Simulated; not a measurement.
# MnClO3: inputs that go wrong

6 inputs were typed for MnClO3. Each is run as it stands; the log then has to tell whether the result can be used.

Computed with an electronic-structure code, Gaussian basis. Level: the settings change from run to run.

## Step 1: The relaxed structure

The geometry comes from an earlier relaxation with PBE0-D4 in a triple-zeta def2 set; it is a stationary point.

SMILES `[O]=[Mn](=[O])(=[O])[Cl]`, 5 atoms, charge 0, spin multiplicity 1.

Atoms are counted from 1 here; the program's logs count them from 0.

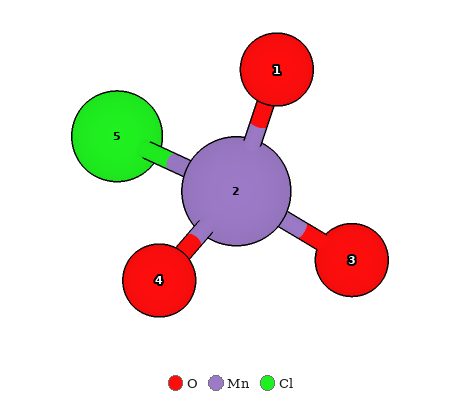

The structure; oxygen red, manganese light purple, chlorine green; atoms are numbered from 1 in the order of the file.

## Step 2: Attempt 1

File in.yaml:

```yaml
crystal:
  periodic: [false, false, false]
  atoms:
    - {symbol: O, position_ang: [-0.504381, -0.404655, 1.450680]}
    - {symbol: Mn, position_ang: [0.026903, -0.165399, 0.006889]}
    - {symbol: O, position_ang: [1.477131, -0.646165, -0.097293]}
    - {symbol: O, position_ang: [-0.938317, -0.717606, -1.037677]}
    - {symbol: Cl, position_ang: [-0.040124, 1.927266, -0.269063]}
basis:
  gaussian: {orbitals: aug-pcseg-2, fitting: {mean_field: cc-pVTZ-jkfit}, final_grid: {core_spheres: 20, valence_spheres: 16, degree: 47}}
magnetization: {spin_polarized: false, initial_magnetization: 2}
hamiltonian: {xc: {name: rPW86-PBE}, dispersion: d3bj}
output: {forces: true}
```

Launch:

```console
$ dft run in.yaml --threads 4 --pin off --events-out ev --progress --plain --max-ram 10444MiB
```

Log:

```text
Functional definition: rPW86-PBE
  name "rPW86-PBE"
  cite "Murray, Lee & Langreth, J. Chem. Theory Comput. 5, 2754 (2009) doi:10.1021/ct900365q"
  cite "Perdew, Burke & Ernzerhof, Phys. Rev. Lett. 77, 3865 (1996) doi:10.1103/PhysRevLett.77.3865"
  parent pbe
  exchange = rpw86_x
  correlation = pbe_c
Error: <dir> the basis set cc-pVTZ-JKFIT has no functions for Mn
```

It took 0.1 s on 4 threads of Intel Xeon Platinum 8488C, shared host.

Diagnosis: Refused before any calculation. The fitting set named has no entry for an element of this molecule. Cure: leave the fitting key out, or name a set that covers all elements and suits the basis. The input also asks for charge 0 and multiplicity 3, not those of the species named; set them back first. Its coordinates are also moved off the relaxed structure.

## Step 3: Attempt 2

File in.yaml:

```yaml
crystal:
  periodic: [false, false, false]
  atoms:
    - {symbol: O, position_ang: [-0.552160, -0.393059, 1.439080]}
    - {symbol: Mn, position_ang: [-0.001394, -0.140711, 0.020894]}
    - {symbol: O, position_ang: [1.449905, -0.643818, -0.116544]}
    - {symbol: O, position_ang: [-0.915544, -0.759809, -1.055825]}
    - {symbol: Cl, position_ang: [0.019204, 1.937388, -0.287606]}
basis:
  gaussian: {orbitals: 6-31G, fitting: {mean_field: cc-pVTZ-jkfit}, nuclear_model: gaussian}
hamiltonian: {xc: {name: B2PLYP}}
output: {forces: true}
```

Same command.

Log:

```text
Functional definition: B2PLYP
  name "B2PLYP"
  cite "Grimme, J. Chem. Phys. 124, 034108 (2006) doi:10.1063/1.2148954"
  cite "Becke, Phys. Rev. A 38, 3098 (1988) doi:10.1103/PhysRevA.38.3098"
  cite "Lee, Yang & Parr, Phys. Rev. B 37, 785 (1988) doi:10.1103/PhysRevB.37.785"
  parameter a = 0.53
  parameter c = 0.27
  exchange = (1 - a)*b88_x + a*exact_x
  correlation = (1 - c)*lyp_c + c*(mp2_os + mp2_ss)
Error: <dir> the basis set cc-pVTZ-JKFIT has no functions for Mn
```

It took 0.11 s on 4 threads of Intel Xeon Platinum 8488C, shared host.

**Diagnosis.** Refused before any calculation. The fitting set named has no entry for an element of this molecule. Cure: leave the fitting key out, or name a set that covers all elements and suits the basis.

## Step 4: Attempt 3

File in.yaml:

```yaml
crystal:
  periodic: [false, false, false]
  atoms:
    - {symbol: O, position_ang: [-0.604541, -0.463179, 1.368363]}
    - {symbol: Mn, position_ang: [0.013620, -0.175692, 0.130388]}
    - {symbol: O, position_ang: [1.406505, -0.414790, -0.126776]}
    - {symbol: O, position_ang: [-0.952892, -0.877146, -1.091017]}
    - {symbol: Cl, position_ang: [0.126331, 1.991338, -0.187857]}
basis:
  gaussian: {orbitals: cc-pVDZ}
total_charge: -2
hamiltonian: {xc: {name: wB97}}
```

The command is unchanged.

Log (excerpt; [...] marks lines left out):

```text
Functional definition: wB97
  name "wB97"
  cite "Chai & Head-Gordon, J. Chem. Phys. 128, 084106 (2008) doi:10.1063/1.2834918"
  cite "Becke, J. Chem. Phys. 107, 8554 (1997) doi:10.1063/1.475007"
[...]
  # The coefficients of nought are those of the uniform gas.
[...]
      + integral(e_c_pw_opposite_spin*poly(b97_u_opposite, 1, cos1, cos2, cos3, cos4))
1183 factors; their error is unknown
258 factors; integrals over basis functions are off by at most 2.3e-5 eV
[...]
mean field -49981.31487448 eV, -1836.7794430849 hartree, gradient 4.6e-5 eV, S^2 0.000000; 4 other end points of the search recorded, 0 dependent functions left out
reference -49981.31486053 eV, -1836.7794425724 hartree; 34, 34 occupied and 69, 69 virtual orbitals, 1183 factors
Total energy: -49981.31486053 eV, -1836.7794425724 hartree
```

Run time: 8 s. Hardware: 4 threads of Intel Xeon Platinum 8488C, shared host; peak memory 0.32 GiB.

What is wrong: It ended without an error, which proves nothing about the input. The charge is far from anything that the molecule holds. Its coordinates are also moved off the relaxed structure. It asks for charge -2; the species has 0. Its energy belongs to another ion. To mend it, type the charge that the molecule really has.

## Step 5: Attempt 4

File in.yaml:

```yaml
crystal:
  periodic: [false, false, false]
  atoms:
    - {symbol: O, position_ang: [-0.552160, -0.393059, 1.439080]}
    - {symbol: Mn, position_ang: [-0.001394, -0.140711, 0.020894]}
    - {symbol: O, position_ang: [1.449905, -0.643818, -0.116544]}
    - {symbol: O, position_ang: [-0.915544, -0.759809, -1.055825]}
    - {symbol: Cl, position_ang: [-0.252160, -0.393059, 1.489080]}
basis:
  gaussian: {orbitals: def2-mTZVPP, final_grid: {core_spheres: 20, valence_spheres: 16, degree: 47}}
magnetization: {spin_polarized: true, initial_magnetization: 0}
hamiltonian: {xc: {name: wB97M-V}}
```

Launched as before.

Log (excerpt; [...] marks lines left out):

```text
Functional definition: wB97M-V
  name "wB97M-V"
  cite "Mardirossian & Head-Gordon, J. Chem. Phys. 144, 214110 (2016) doi:10.1063/1.4952647"
  cite "Becke, J. Chem. Phys. 107, 8554 (1997) doi:10.1063/1.475007"
  cite "Vydrov & Van Voorhis, J. Chem. Phys. 133, 244103 (2010) doi:10.1063/1.3521275"
  # Of w^i u^j: cxij and so on, Table III.
[...]
  gx(w, u) = 1 - cx + cx01*u + cx10*w
  gss(w, u) = css00 + css04*u^4 + css10*w + css20*w^2 + css43*w^4*u^3
  gos(w, u) = cos00 + cos10*w + (cos20 + cos21*u)*w^2 + (cos60 + cos61*u)*w^6
[...]
      + integral(e_c_pw_mod_opposite_spin*gos(b97_w_opposite, b97_u_opposite)) + vv10(b, c)
1120 factors; their error is unknown
287 factors; integrals over basis functions are off by at most 6.2e-6 eV
[...]
a density is far from that of the atoms, so the factors are made again for it
1303 factors; integrals over basis functions are off by at most 1.7e-4 eV
287 factors; integrals over basis functions are off by at most 6.2e-6 eV
mean field -48608.52281159 eV, -1786.3302652858 hartree, gradient 2.5e-5 eV, S^2 0.640679; 0 other end points of the search recorded, 0 dependent functions left out
reference -48608.52287289 eV, -1786.3302675384 hartree; 33, 33 occupied and 99, 99 virtual orbitals, 1303 factors
Total energy: -48608.52287289 eV, -1786.3302675384 hartree
```

It took 66 s on 4 threads of Intel Xeon Platinum 8488C, shared host; peak memory 0.86 GiB.

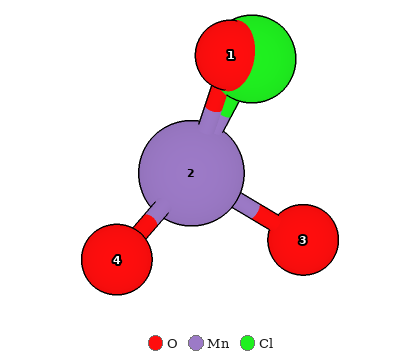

The geometry of this input.

What is wrong: It ended without an error, which proves nothing about the input. One atom was put on top of another. The shortest distance is 0.30 Å (O1–Cl5), against 1.54 Å in the relaxed molecule. Its energy is no property of the relaxed molecule. Fix: restore the atom's position.

## Step 6: Attempt 5

File in.yaml:

```yaml
crystal:
  periodic: [false, false, false]
  atoms:
    - {symbol: O, position_ang: [-1.214752, -0.864729, 3.165977]}
    - {symbol: Mn, position_ang: [-0.003068, -0.309564, 0.045967]}
    - {symbol: O, position_ang: [3.189791, -1.416399, -0.256396]}
    - {symbol: O, position_ang: [-2.014198, -1.671580, -2.322814]}
    - {symbol: Cl, position_ang: [0.042249, 4.262253, -0.632733]}
basis:
  gaussian: {orbitals: ANO-RCC-VTZP, point_charges: [{charge: 2.00, position_ang: [5.322, -0.781, 0.998]}]}
total_charge: 1
magnetization: {spin_polarized: true, initial_magnetization: 1}
hamiltonian: {xc: {name: wB97}}
```

The command is unchanged.

Log:

```text
Functional definition: wB97
  name "wB97"
  cite "Chai & Head-Gordon, J. Chem. Phys. 128, 084106 (2008) doi:10.1063/1.2834918"
  cite "Becke, J. Chem. Phys. 107, 8554 (1997) doi:10.1063/1.475007"
  parameter omega = 0.4/bohr
  parameter cx1 = 1.13116
  parameter cx2 = -2.74915
  parameter cx3 = 12.0900
  parameter cx4 = -5.71642
  parameter css1 = -2.55352
  parameter css2 = 11.8926
  parameter css3 = -26.9452
  parameter css4 = 17.0927
  parameter cos1 = 3.99051
  parameter cos2 = -17.0066
  parameter cos3 = 1.07292
  parameter cos4 = 8.88211
  # The coefficients of nought are those of the uniform gas.
  exchange = spin_sum(e_x_unif_sr(omega)*poly(b97_u_x, 1, cx1, cx2, cx3, cx4)) + exact_x_lr(omega)
  correlation = spin_sum(e_c_pw_same_spin*poly(b97_u_same, 1, css1, css2, css3, css4))
      + integral(e_c_pw_opposite_spin*poly(b97_u_opposite, 1, cos1, cos2, cos3, cos4))
1478 factors; their error is unknown
341 factors; integrals over basis functions are off by at most 7.0e-5 eV
mean field evaluation 1: about -49993.5907 eV, gradient 1.3e2 eV
mean field evaluation 2: about -45607.6959 eV, gradient 6.0e2 eV
mean field evaluation 4: about -48541.5547 eV, gradient 3.7e2 eV
mean field evaluation 8: about -50184.0982 eV, gradient 2.2e1 eV
mean field evaluation 16: about -50208.0219 eV, gradient 2.2e0 eV
mean field evaluation 32: about -50208.0482 eV, gradient 4.0e-1 eV
Error: SIGTERM received: run cancelled behind 38 evaluations of the mean field
```

Wall time 91 s (4 threads of Intel Xeon Platinum 8488C, shared host).

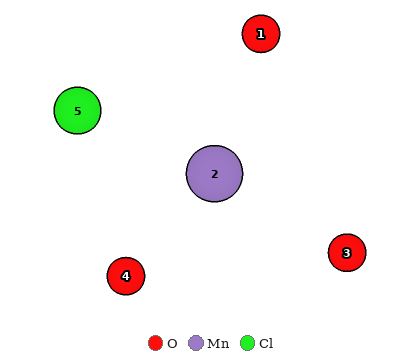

The geometry of this input.

Diagnosis: The run hit its time limit. The geometry is stretched to more than twice its size. The shortest distance is 3.39 Å (O1–Mn2), against 1.54 Å in the relaxed molecule. It also asks for charge 1 and multiplicity 2, another species or state than the molecule above. Fix: use the relaxed coordinates, and remove the point charge, and set charge and spin to those of the species named.

## Step 7: Attempt 6

File in.yaml:

```yaml
crystal:
  periodic: [false, false, false]
  atoms:
    - {symbol: O, position_ang: [-0.552160, -0.393059, 1.439080]}
    - {symbol: Mn, position_ang: [-0.001394, -0.140711, 0.020894]}
    - {symbol: O, position_ang: [1.449905, -0.643818, -0.116544]}
    - {symbol: O, position_ang: [-0.915544, -0.759809, -1.055825]}
    - {symbol: Cl, position_ang: [0.019204, 1.937388, -0.287606]}
basis:
  gaussian: {orbitals: "6-31G*"}
hamiltonian: {xc: {name: PBE}}
correlation: {method: rpa}
md: {timestep: 0.5 fs, n_steps: 20, ensemble: nve, temperature: 300, initial_velocities: maxwell_boltzmann, seed: 912}
```

Same command.

Log:

```text
Error: forces are implemented only for Hartree–Fock and Kohn–Sham states of molecules, for MP2, coupled cluster and FCI on these and for active spaces without a correction or with SC-NEVPT2: ask for no forces
```

It took 0.05 s on 4 threads of Intel Xeon Platinum 8488C, shared host.

What is wrong: Refused before any calculation. The last message tells what the program can't do with this input.

## Step 8: Summary

| attempt | level | ended | cause | time |
| --- | --- | --- | --- | --- |
| 1 | rPW86-PBE/aug-pcseg-2 | refused | the fitting set named has no entry for an element of this molecule | 0.1 s |
| 2 | B2PLYP/6-31G | refused | the fitting set named has no entry for an element of this molecule | 0.11 s |
| 3 | wB97/cc-pVDZ | converged | the charge is far from anything that the molecule holds | 8 s |
| 4 | wB97M-V/def2-mTZVPP | converged | one atom was put on top of another | 66 s |
| 5 | wB97/ANO-RCC-VTZP | timeout | the geometry is stretched to more than twice its size | 91 s |
| 6 | RPA/6-31G* | refused | see the message | 0.05 s |

**Reading.** 3 refused, 2 converged, 1 timeout. A refusal costs next to no computing time. The dangerous case is the input that converges on a wrong geometry, charge, spin, basis or grid: often only a look at the input shows it.
